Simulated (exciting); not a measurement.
# X-ray absorption near the F K edge of LiAsF₆, electron and core hole interacting

LiAsF₆ (space group R3̄, No. 148); a = 4.886 Å and c = 12.972 Å. The absorbing F atom has one As at 1.74 Å and one Li at 2.00 Å as nearest neighbours. The F K edge comes from the Bethe–Salpeter equation on LDA bands in exciting, an all-electron program, with 31 empty bands on 3 × 3 × 3 k-points and a Lorentzian half width of 0.45 eV. The curves differ in how much of the interaction between the excited electron and the core hole they keep.

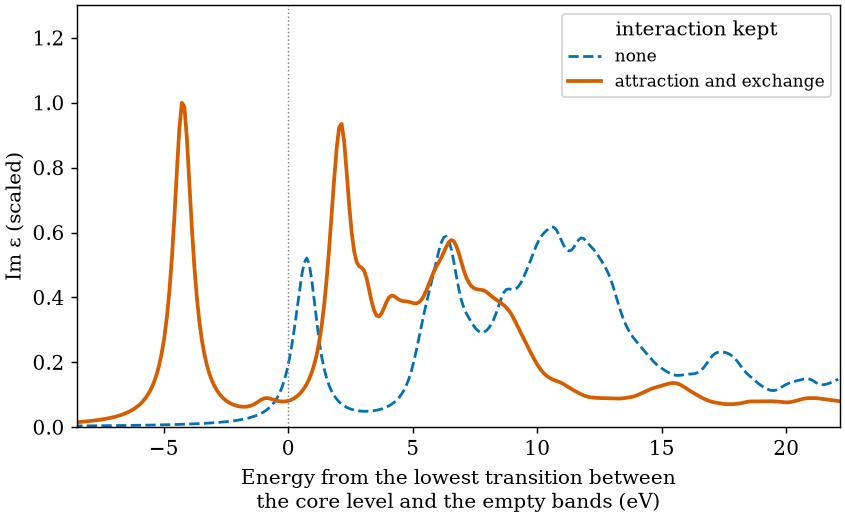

Of the absorption drawn, the part below 3 eV rises from 13 to 40 %: the attraction between the electron and the hole moves weight down. The maxima at −4.2 and −0.9 eV lie under the onset: there the electron is bound to the core hole. On 27 k-points such energies aren't converged. With 27 k-points the small features at higher energy aren't all real. Absolute edge energies aren't given, since Kohn–Sham levels miss them by far. The run says nothing on whether this crystal structure is the stable one.

Unless a measurement is named, the values are calculated.

Wall times in the study that this comes from, which may hold more runs than are used here (exciting, LDA, LAPW, LiAsF6, 8 atoms, k-mesh 3×3×3), on shared hosts:

| run | empty bands | hardware | runs | wall time |
| --- | --- | --- | --- | --- |
| SCF | – | 4 MPI ranks of Intel Xeon at 2.50GHz (Skylake/Cascade Lake) | 2 | 2.9 to 3.3 min each |
| core-level BSE | 31 | 4 MPI ranks of Intel Xeon at 2.50GHz (Skylake/Cascade Lake) | 1 | 25 min |
| independent-particle core spectrum, from stored matrix elements | 31 | 4 threads of Intel Xeon at 2.50GHz (Skylake/Cascade Lake) | 1 | 3 s |

Each time is that of one step. Some steps read the files of earlier runs, which need not all be listed here.
